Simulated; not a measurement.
## The g tensor of NaCrO2, calculated

What g values does NaCrO2 have, along which axes, and how far do they hang on the level of theory?

Main program and level: unnamed code; DFT, PBE+U, plane-wave PAW, PAW set soft_2, collinear spin, scalar-relativistic.

## 1. Set-up

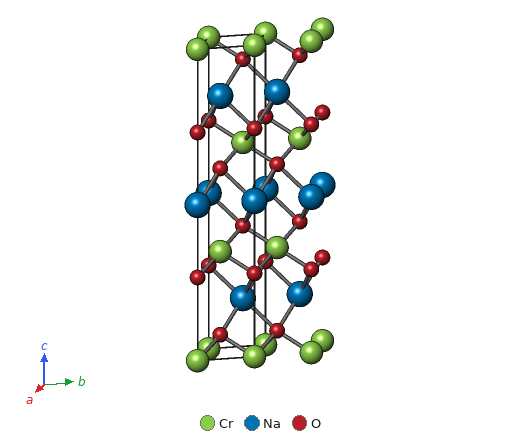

Start, viewed slightly off an axis; chromium green, sodium blue, oxygen red. 1×2×1 cells are drawn. This picture shows the conventional cell, with its axes. Bonds to atoms that aren't drawn are left out. Some periodic images of atoms are drawn too.

The structure is a relaxed one from the Materials Project, so its cell can be off by a few per cent.

The primitive cell that is run holds one Cr ion, whose images are parallel to it.

## 2. Ground state and spin-orbit pass

One collinear run gives the spin density, also at the nuclei; a second pass then couples the two spin channels by spin-orbit coupling for several directions of the moment, which gives orbital moments and direction energies. U = 3.5 eV on Cr is meant to offset the tendency of semilocal functionals to spread the spin.

input.yaml

```yaml
crystal:
  lattice:
    - [1.4954021916, 0.8633708579, 5.2541103959]
    - [-1.4954021916, 0.8633708579, 5.2541103959]
    - [0.0, -1.7267417157, 5.2541103959]
  atoms:
    - { symbol: Cr, position: [0.0, 0.0, 0.0], spin: 3.0 }
    - { symbol: Na, position: [0.5, 0.5, 0.5] }
    - { symbol: O, position: [0.73280372, 0.73280372, 0.73280372] }
    - { symbol: O, position: [0.26719628, 0.26719628, 0.26719628] }
magnetization:
  spin_polarized: true
kpoints:
  mp_grid: { grid: [7, 7, 7] }
scf:
  lower_state_search: "off"
  occupations: { method: fermi_dirac, width: 0.01 }
hamiltonian:
  xc: pbe
  hubbard: [{ species: Cr, l: d, u_eff: 3.5 }]
output:
  efg:
    contact_densities: true
    quadrupole_moments_barn: { Cr: -0.15, Na: 0.104, O: -0.02558 }
  forces: true
  eigenstates:
    nscf_kmesh: { grid: [7, 7, 7] }
    top_band: c30
    magnetocrystalline_anisotropy:
      directions:
# [... lines on directions and stored grids left out ...]
```

Command:

```console
> dft run input.yaml --threads 2 --pin off --max-ram 5120MiB --backend cpu --events-out ev --progress --plain --runs-dir out
```

Numbers of over 12 decimals in the logs are rounded to 6 here.

What it wrote:

```text
basis.fft_grid_basis auto: the FFT boxes are laid along the combinations [[1, -1, 0], [0, 1, 0], [0, -1, 1]] of the cell's own vectors, 2.991, 5.531 and 2.991 Å long. The dense box has 20×40×20 points. Along the cell's own vectors, as sized, it would have 40×40×40, 4.00 times as many. Of the 12 symmetry operations that the crystal satisfies within crystal.symmetry.tolerance (time reversal apart; of a slab, those that [...]
[...]
Engine: dft, x86_64-unknown-linux-gnu
Pseudopotentials: kind: paw
Pseudopotential: Cr, paw, valence charge 14, recommended cutoff 420 eV (normal), Cr.paw
Pseudopotential: Na, paw, valence charge 9, recommended cutoff 420 eV (normal), Na.paw
Pseudopotential: O, paw, valence charge 6, recommended cutoff 420 eV (normal), O.paw
Functional definition: PBE
  parameter kappa = 0.804
  parameter beta = 0.066725
  exchange = pbe_x(kappa = kappa, mu = beta*pi^2/3)
  correlation = pbe_c(beta = beta)
Crystal: 4 atoms, lattice volume = 40.701 Å³
Basis set: ecut = 420 eV, 791 PW (Γ), FFT grids on a1−a2, a2, −a2+a3, exchange–correlation on 40×80×40 points (8 copies of the dense FFT grid, shifted against one another)
Bands: 23, of which v1, the nominal top of the filled ones, is band 18 counted from 1 (17 counted from 0)
Symmetry: 12 space group operations
Space group: R-3m (ITA 166), of the structure as read, at distance tolerance 3.4e-5 Å
Magnetic group: BNS 166.97 (UNI 1327), of the structure as read, at distance tolerance 3.4e-5 Å
k-points: 44 of 343
Non-local potential: Cr, projectors of the file, l = 0: 3, l = 1: 2, l = 2: 3, l = 3: 1
Non-local potential: Na, projectors of the file, l = 0: 3, l = 1: 2, l = 2: 1
Non-local potential: O, projectors of the file, l = 0: 2, l = 1: 2, l = 2: 1
PAW form: soft (Blöchl's): semilocal exchange-correlation on the pseudo side does not see the compensation charge
PAW one-centre angular grid: Cr, 590 points (default); XC on 64 Gauss nodes
PAW one-centre angular grid: Na, 110 points (default); XC on 64 Gauss nodes
PAW one-centre angular grid: O, 110 points (default); XC on 64 Gauss nodes
Initial density: superposition of atomic densities (chi_scale 0.1, normalization cell, long waves kept (reshape's long-wave potential 0.10 eV rms))
Starting moments: Σ|m| = 3 μB on 1 of 4 sites
Initial wavefunctions: pseudopotential atomic-orbital guess
Functional: x = pbe(κ = 0.804, μ = 0.219515), c = pbe(β = 0.066725)
SCF iter   1: F=—  HF=-5998.976890 eV  |F-HF|=—  |Δ(HF+E_count)|=         —  Δρ=5.47e-2 (↑5.29e-2 ↓5.47e-2)  dr2=2.24e0  dr2_m=5.34e-1  M=3.000 μB ∫|m|=3.372 μB  β_m=0.30  ethr=3.10e-3  ⟨swp⟩=5.0  Hψ=7669  notcnv=0
preconditioner: auto → none  [insulator: Δε(μ)=0.948 eV  Ē_g=16.677 eV  σ=0.010 eV  W_gap=1.00  n_scr=16 (ndim 8)  ℏωp=29.1 eV  f_vac=0.000  D(μ)=0.00/eV (n_scr^D=0)  ε∞_Penn≈4.0]
SCF iter   2: F=—  HF=-5999.043197 eV  |F-HF|=—  |Δ(HF+E_count)|=   6.63e-2  Δρ=4.74e-2 (↑4.74e-2 ↓2.92e-2)  dr2=4.10e-1  dr2_m=3.79e-1  M=3.000 μB ∫|m|=3.423 μB  β_m=0.30  ethr=3.10e-3  ⟨swp⟩=2.2  Hψ=4253  notcnv=0  defer=57
Mixer restart at iter 2: flushing history
spin-set hold released at iteration 2 (the charge has settled, or the pull on large starting moments outlasts its swing): the magnetisation degrees of freedom join the quasi-Newton model from the next iteration; the mixer history was flushed
SCF iter   3: F=—  HF=-5999.311080 eV  |F-HF|=—  |Δ(HF+E_count)|=   2.68e-1  Δρ=2.59e-2 (↑2.59e-2 ↓2.32e-2)  dr2=2.03e-1  dr2_m=1.50e-1  M=3.000 μB ∫|m|=3.355 μB  β_m=0.55  ethr=1.17e-3  ⟨swp⟩=2.0  Hψ=3214  notcnv=0  defer=57
SCF iter   4: F=—  HF=-5999.845429 eV  |F-HF|=—  |Δ(HF+E_count)|=   5.34e-1  Δρ=3.29e-2 (↑3.29e-2 ↓1.93e-2)  dr2=9.66e-1  dr2_m=3.89e-2  M=3.000 μB ∫|m|=3.343 μB  β_m=0.43  ethr=5.80e-4  ⟨swp⟩=3.1  Hψ=4105  notcnv=0  defer=57
SCF iter   5: F=—  HF=-5999.715980 eV  |F-HF|=—  |Δ(HF+E_count)|=   1.29e-1  Δρ=6.48e-3 (↑6.48e-3 ↓2.33e-3)  dr2=1.89e-2  dr2_m=4.36e-3  M=3.000 μB ∫|m|=3.243 μB  β_m=0.49  ethr=5.80e-4  ⟨swp⟩=2.1  Hψ=4530  notcnv=0  defer=63
SCF iter   6: F=—  HF=-5999.721110 eV  |F-HF|=—  |Δ(HF+E_count)|=   5.13e-3  Δρ=3.41e-3 (↑3.41e-3 ↓1.38e-3)  dr2=1.82e-3  dr2_m=2.09e-3  M=3.000 μB ∫|m|=3.217 μB  β_m=0.65  ethr=5.39e-5  ⟨swp⟩=2.6  Hψ=3512  notcnv=0  defer=63
SCF iter   7: F=—  HF=-5999.723534 eV  |F-HF|=—  |Δ(HF+E_count)|=   2.42e-3  Δρ=1.60e-3 (↑1.60e-3 ↓1.22e-3)  dr2=4.61e-4  dr2_m=6.44e-4  M=3.000 μB ∫|m|=3.189 μB  β_m=0.72  ethr=5.19e-6  ⟨swp⟩=2.2  Hψ=3312  notcnv=0  defer=63
SCF iter   8: F=—  HF=-5999.723969 eV  |F-HF|=—  |Δ(HF+E_count)|=   4.35e-4  Δρ=1.82e-4 (↑1.82e-4 ↓1.12e-4)  dr2=8.34e-6  dr2_m=4.51e-6  M=3.000 μB ∫|m|=3.168 μB  β_m=0.79  ethr=1.32e-6  ⟨swp⟩=2.0  Hψ=3924  notcnv=0  defer=63
SCF iter   9: F=—  HF=-5999.723970 eV  |F-HF|=—  |Δ(HF+E_count)|=   3.20e-7  Δρ=6.11e-5 (↑4.54e-5 ↓6.11e-5)  dr2=1.95e-6  dr2_m=6.77e-7  M=3.000 μB ∫|m|=3.167 μB  β_m=0.74  ethr=2.38e-8  ⟨swp⟩=2.0  Hψ=3523  notcnv=0  defer=63
iter 10 did not close the SCF: its close was put off for a magnetic moment that had not settled (scf_convergence_deferred on its scf_iter line)
SCF iter  10: F=-5999.723969 eV  HF=-5999.723969 eV  |F-HF|=3.57e-9  |Δ(HF+E_count)|=   5.24e-7  Δρ=1.46e-5 (↑1.46e-5 ↓1.23e-5)  dr2=4.33e-8  dr2_m=6.09e-8  M=3.000 μB ∫|m|=3.167 μB  β_m=0.81  ethr=2.86e-10  ⟨swp⟩=8.9  Hψ=13230  notcnv=0
SCF iter  11: F=-5999.723969 eV  HF=-5999.723969 eV  |F-HF|=2.42e-9  |Δ(HF+E_count)|=   3.11e-8  Δρ=3.88e-6 (↑3.88e-6 ↓3.50e-6)  dr2=1.52e-9  dr2_m=4.73e-9  M=3.000 μB ∫|m|=3.167 μB  ethr=1.24e-10  ⟨swp⟩=5.0  Hψ=10429  notcnv=0
SCF 1 converged in 11 iterations: F = -5999.723969 eV  dr2 = 1.52e-9
  greatest PAW one-centre occupation: 1.000 electrons in one spin orbital (limit 2), on the Cr atom at site 0 (counted from 0), in its partial waves of l = 0
NSCF: frozen V_eff on 44 k-points
Magnetocrystalline anisotropy: 0 of 44 k-points coupled
Magnetocrystalline anisotropy: 44 of 44 k-points coupled
SCF converged after 11 iterations
Magnetization: 3.0000 μB (19.0000 up, 16.0000 down)
Absolute magnetization: 3.1677 μB (∫|ρ↑−ρ↓|, with the PAW one-centre terms)
Spin contamination: 0.0302 ħ² per cell (⟨S²⟩ above its minimum at these occupations)
Per-site moments (μB) at R_I (Å): [(2.502223, 0.832023), (-0.000219961, 0.966741), (-0.023313, 0.832023), (-0.023313, 0.832023)]
Free energy (F): -5999.723969 eV
Harris-Foulkes:  -5999.723969 eV  (|F-HF|=2.42e-9)
Internal energy: -5999.723969 eV  (E = F + TS)
E sigma→0 (E₀):  -5999.723969 eV
Fermi energy:    10.976251 eV
[...]
--- Forces (eV/Å), atoms counted from 1 ---
  atom   1  Cr    -0.00000000    -0.00000000     0.00000000
  atom   2  Na     0.00000000     0.00000000     0.00000000
  atom   3  O      0.00000000     0.00000000     0.17140841
  atom   4  O      0.00000000    -0.00000000    -0.17140841
  max |Σ_I F_I| component: 1.31e-31 eV/Å
--- PAW observables at the nuclei: V_zz in 10²¹ V/m², potentials from the cell's mean, atoms counted from 1 ---
  atom   1  Cr V_zz =    +1.338178   η = 0.0000   by run symmetry: allowed   C_q = -4.8536 MHz
            electrostatic potential = -2857.900420 V   contact ρ = 76322.662858 e/Å³   contact ρ_s (e/Å³): all electrons -1.636992, valence +3.906456
  atom   2  Na V_zz =    -1.155124   η = 0.0000   by run symmetry: allowed   C_q = -2.9048 MHz
            electrostatic potential = -982.523981 V   contact ρ = 5904.921638 e/Å³   contact ρ_s (e/Å³): all electrons +0.014348, valence +0.012934
  atom   3  O  V_zz =    -1.585239   η = 0.0000   by run symmetry: allowed   C_q = +0.9805 MHz
            electrostatic potential = -624.630618 V   contact ρ = 2156.201905 e/Å³   contact ρ_s (e/Å³): all electrons -0.148611, valence -0.185822
  atom   4  O  V_zz =    -1.585239   η = 0.0000   by run symmetry: allowed   C_q = +0.9805 MHz
            electrostatic potential = -624.630618 V   contact ρ = 2156.201905 e/Å³   contact ρ_s (e/Å³): all electrons -0.148611, valence -0.185822
--- Band table (eV; the first three rows and the last of 88) ---
[...]
Occupation matrices written to <dir>
```

Run time: 36 s. Hardware: 2 threads of Intel Xeon Platinum 8488C (Sapphire Rapids), shared host; peak memory 0.52 GiB; 66 s of CPU time.

The cell carries 3.00 μB, S = 3/2 on each ion. Cr (atom 1) has 6 O at 2.02 Å round it and 2.50 μB in its sphere.

From the anisotropy table, summed over the spheres:

```csv
direction,energy (meV),orbital moment (μB),on atom 1 (μB)
[1 0 0],0.0000,-0.0281,-0.0310
[0 1 0],0.0000,-0.0281,-0.0310
[0 0 1],-0.1011,-0.0312,-0.0344
[1 1 0],0.0000,-0.0281,-0.0310
[1 0 1],-0.0505,-0.0297,-0.0327
[0 1 1],-0.0505,-0.0297,-0.0327
[1 1 1],-0.0337,-0.0291,-0.0322
```

With g(n) = 2.0023 + L(n)/S, L and S summed over the cell's ions (S = 3/2), fitted to a symmetric tensor and averaged over the point group, the principal values are:

```
     g  axis x  axis y  axis z
1.9815    0.00    0.00    1.00
1.9836    0.00    1.00    0.00
1.9836    1.00    0.00    0.00
```

The direction energies per ion, fitted to a tensor and divided by S(S − 1/2), give D = -0.543 cm⁻¹ (-16.3 GHz).

Isotropic hyperfine couplings from the spin density at the nuclei:

```
atom  nucleus  atoms with this value  A_iso (MHz)
   1     ⁵³Cr                      1         20.4
   3      ¹⁷O                      2          4.4
   2     ²³Na                      1          0.8
```

The ion's own value rests on core polarisation and comes out too small in this program at this level.

## 3. Levels and settings side by side

No level is known beforehand to be right for these quantities, so the functional, U and numerical settings are varied. All functionals run on PAW datasets made for PBE.

Times are on 2 threads of Intel Xeon Platinum 8488C (Sapphire Rapids), shared host.

```csv
run,mesh,time,moment (μB),g₁,g₂,g₃,D (MHz),A_iso ⁵³Cr (MHz),A_iso ¹⁷O (MHz)
PBE+U Cr 3.5 eV,7×7×7,36 s,3.00,1.9815,1.9836,1.9836,-16291,20.4,4.4
PBE,7×7×7,37 s,3.00,1.9822,1.9843,1.9843,-18194,18.8,0.3
LDA,7×7×7,17 s,3.00,1.9792,1.9816,1.9816,-22315,15.9,3.2
PBE+U Cr 2 eV,7×7×7,51 s,3.00,1.9819,1.9839,1.9839,-16863,19.9,2.7
"PBE+U Cr 3.5 eV, finer mesh",9×9×9,47 s,3.00,1.9815,1.9836,1.9836,-16268,20.5,4.4
```

## 4. A run with a fault

One setting is now spoilt on purpose, to see whether the program objects and how far the results move.

Edit input.yaml of step 2 so:

```diff
@@ -16,3 +16,3 @@
   lower_state_search: "off"
-  occupations: { method: fermi_dirac, width: 0.01 }
+  occupations: { method: fermi_dirac, width: 0.4 }
 hamiltonian:
```

What it wrote:

```text
[...]
band count auto-derived: 25 (N_el = 35.0; filled up to band 18; 23 by the electrons, moments and atoms)
[...]
Crystal: 4 atoms, lattice volume = 40.701 Å³
Basis set: ecut = 420 eV, 791 PW (Γ), FFT grids on a1−a3, a2−a3, a3, exchange–correlation on 40×40×80 points (8 copies of the dense FFT grid, shifted against one another)
Bands: 25, of which v1, the nominal top of the filled ones, is band 18 counted from 1 (17 counted from 0)
Symmetry: 12 space group operations
[...]
k-points: 44 of 343
[...]
Starting moments: Σ|m| = 3 μB on 1 of 4 sites
[...]
SCF iter   1: F=—  HF=-5999.123830 eV  |F-HF|=—  |Δ(HF+E_count)|=         —  Δρ=5.42e-2 (↑4.84e-2 ↓5.42e-2)  dr2=2.36e0  dr2_m=4.56e-1  M=2.981 μB ∫|m|=3.321 μB  β_m=0.30  ethr=3.10e-3  ⟨swp⟩=4.2  Hψ=7735  notcnv=0
[...]
Free energy (F): -5999.737101 eV
[...]
Internal energy: -5999.657153 eV  (E = F + TS)
E sigma→0 (E₀):  -5999.697127 eV
Entropy (-TS):   -0.079948 eV (-19.987 meV/atom)
Fermi energy:    11.015869 eV
[...]
--- Forces (eV/Å), atoms counted from 1 ---
  atom   1  Cr     0.00000000     0.00000000     0.00000000
  atom   2  Na     0.00000000     0.00000000     0.00000000
  atom   3  O      0.00000000     0.00000000     0.18681817
  atom   4  O      0.00000000    -0.00000000    -0.18681817
  max |Σ_I F_I| component: 1.16e-18 eV/Å
[...]
atom   1  Cr V_zz =    +1.339291   η = 0.0000   by run symmetry: allowed   C_q = -4.8576 MHz
[...]
atom   3  O  V_zz =    -1.565102   η = 0.0000   by run symmetry: allowed   C_q = +0.9680 MHz
[...]
atom   4  O  V_zz =    -1.565102   η = 0.0000   by run symmetry: allowed   C_q = +0.9680 MHz
[...]
--- Band table (eV; the first three rows and the last of 88) ---
[...]
Occupation matrices written to <dir>
[key lines of the parts left out:]
SCF converged after 12 iterations
Magnetization: 2.9959 μB (18.9980 up, 16.0020 down)
```

Wall time 41 s (2 threads); peak memory 0.48 GiB.

The run ends without an error, and it is unsound (the smearing spills electrons over the gap and shrinks the moment): g averages 1.9828 against 1.9829 and A_iso on Cr (atom 1) is 20.6 MHz against 20.4. The fix: use a width of about 0.01 eV.

## 5. Outcome

```json
{
  "spin": "S = 3/2 on Cr (as for Cr³⁺ d³), 6 O at 2.02 Å",
  "g": "⊥ 1.9836, ∥ 1.9815",
  "D": "-0.543 cm⁻¹ (-16.3 GHz)",
  "A_iso on Cr, atom 1": "20.4 MHz (⁵³Cr)",
  "A_iso on O, atom 3": "4.4 MHz (¹⁷O), unsettled: 0.3 to 4.4 over the runs",
  "A_iso on Na, atom 2": "0.8 MHz (²³Na), unsettled: 0.8 to 2.4 over the runs"
}
```

**Reading.** As a paramagnet of local spins, NaCrO2 has S = 3/2 on each ion and g = ⊥ 1.9836, ∥ 1.9815, with D = -0.543 cm⁻¹ (-16.3 GHz) (PBE+U Cr 3.5 eV); the run puts the contact coupling on Cr at 20 MHz. The shift is negative: in a shell less than half full the orbital moment opposes the spin. D < 0: the spin prefers the main axis. The mean g shift is -0.019 at U = 0 eV, -0.019 at U = 2 eV and -0.019 at U = 3.5 eV. The run with finer mesh moves g by less than 0.0001. Over the levels the principal g values move by up to 0.0030. Over the levels whose D holds up it spans -0.744 cm⁻¹ (-22.3 GHz) to -0.543 cm⁻¹ (-16.3 GHz). Orbital moments are counted in the atomic spheres alone. The contact coupling of a d ion comes from core polarisation, which the runs underestimate, at times by more than half, by the functional and perhaps by the program's treatment of the core; the orbital part of the hyperfine coupling isn't included. The parallel pattern is a device, not a claim about the crystal's order. In it the couplings also hold the fields sent by neighbouring ions, which cancel in part in other patterns, so they aren't those of a dilute ion. In a concentrated magnet the direction energies also hold anisotropic exchange, and the dipolar anisotropy, which can be as large as this, is left out, so the crystal's easy axis can differ.

[Logs are printed without paths, hosts, clocks, repeated set-up lines and the standing remarks that a program may print on its own settings, such as how far it seeks lower states.]

[Hosts, paths, dates, database ids (printed as entryN), source tags and the programs' standing remarks are cut or masked in the printed files.]

[A later check with an all-electron program, on Mn²⁺ in one crystal, gave about the same coupling, so for Mn the shortfall against experiment is probably not the program's treatment of the core; other ions were not checked so.]
